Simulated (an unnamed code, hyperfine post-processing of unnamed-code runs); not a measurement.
In doubt: warnings of the run leave room for a lower electronic state (unnamed code), so energies may not be the lowest and differences between runs may mislead.

# LiCoPO4: isotropic lines and sites in a paramagnetic 7Li spectrum

Calculated values: DFT, PBEsol+U, plane-wave PAW, default files (PAW set soft_2), collinear spin, scalar-relativistic (unnamed code), contact and point-dipole shifts scaled to 320 K with Θ = -70 K (measured); spin-only moments, above the ordering temperature.

```cif
data_structure
_symmetry_space_group_name_H-M 'P 1'
_symmetry_Int_Tables_number 1
_cell_length_a 10.2155
_cell_length_b 5.9163
_cell_length_c 4.7025
_cell_angle_alpha 90.000
_cell_angle_beta 90.000
_cell_angle_gamma 90.000
_cell_volume 284.21
loop_
_atom_site_label
_atom_site_type_symbol
_atom_site_fract_x
_atom_site_fract_y
_atom_site_fract_z
_atom_site_occupancy
Co1 Co 0.77740 0.75000 0.48250 1
Co2 Co 0.72260 0.25000 0.98250 1
Co3 Co 0.27740 0.75000 0.01750 1
Co4 Co 0.22260 0.25000 0.51750 1
P5 P 0.59448 0.75000 0.92411 1
P6 P 0.90552 0.25000 0.42411 1
P7 P 0.09448 0.75000 0.57589 1
P8 P 0.40552 0.25000 0.07589 1
O9 O 0.33051 0.45619 0.21062 1
O10 O 0.16949 0.54381 0.71062 1
O11 O 0.83051 0.04381 0.28938 1
O12 O 0.66949 0.95619 0.78938 1
O13 O 0.66949 0.54381 0.78938 1
O14 O 0.83051 0.45619 0.28938 1
O15 O 0.16949 0.95619 0.71062 1
O16 O 0.33051 0.04381 0.21062 1
O17 O 0.95583 0.75000 0.70708 1
O18 O 0.54417 0.25000 0.20708 1
O19 O 0.45583 0.75000 0.79292 1
O20 O 0.04417 0.25000 0.29292 1
O21 O 0.59475 0.75000 0.24928 1
O22 O 0.90525 0.25000 0.74928 1
O23 O 0.09475 0.75000 0.25072 1
O24 O 0.40525 0.25000 0.75072 1
Li25 Li 0.00000 0.50000 0.00000 1
Li26 Li 0.50000 0.50000 0.50000 1
Li27 Li 0.50000 0.00000 0.50000 1
Li28 Li 0.00000 0.00000 0.00000 1
```

7Li MAS at 4.7 T (77.8 MHz), 20 kHz, 320 K; contact and dipolar shift alone, no orbital or quadrupolar part; lines under 1.5 % of the strongest are left out. Lines of the NMR spectrum (strongest = 100):

```csv
position (ppm),intensity
-762.9,1.7
-505.8,12
-248.6,85
8.5,100
265.6,37
522.8,28
779.9,5.3
```

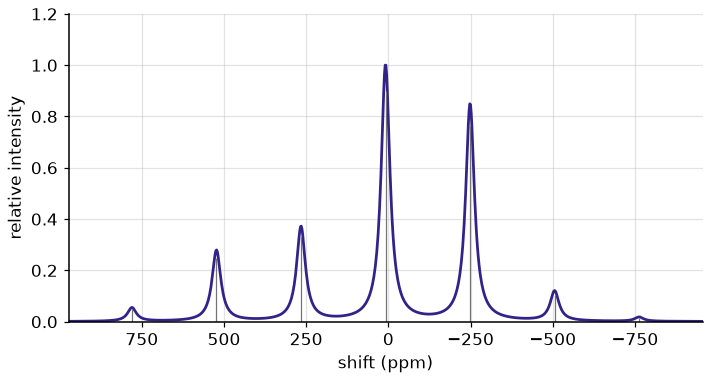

The NMR spectrum, broadened with Lorentzians of width 32 ppm; bars mark the lines.

**Question.** Which lines are isotropic ones rather than spinning sidebands, and which Li atoms give them?

Sidebands are spaced by 257 ppm (the spinning rate over the resonance of 77.8 MHz). An isotropic line need not be the tallest: it is the area-weighted centre of its own family of sidebands, and the one that stays put when the rate is changed. Isotropic shifts: 8 ppm for atom 25 and the 3 atoms equivalent to it (6 Co through links of 93 to 96° (4) and 112 to 121° (4)), reduced anisotropy 671 ppm.

Measured cost: 51 s on 4 threads of Intel Xeon Platinum 8488C (Sapphire Rapids), shared host (unnamed code, SCF and fields at the nuclei, PBEsol+U, spin-polarised, LiCoPO4, 28 atoms, k-mesh 3×4×5, cutoff 420 eV).

[Logs are printed without paths, hosts, clocks, repeated set-up lines and the standing remarks that a program may print on its own settings, such as how far it seeks lower states.]

[Hosts, paths, dates, database ids (printed as entryN), source tags and the programs' standing remarks are cut or masked in the printed files.]
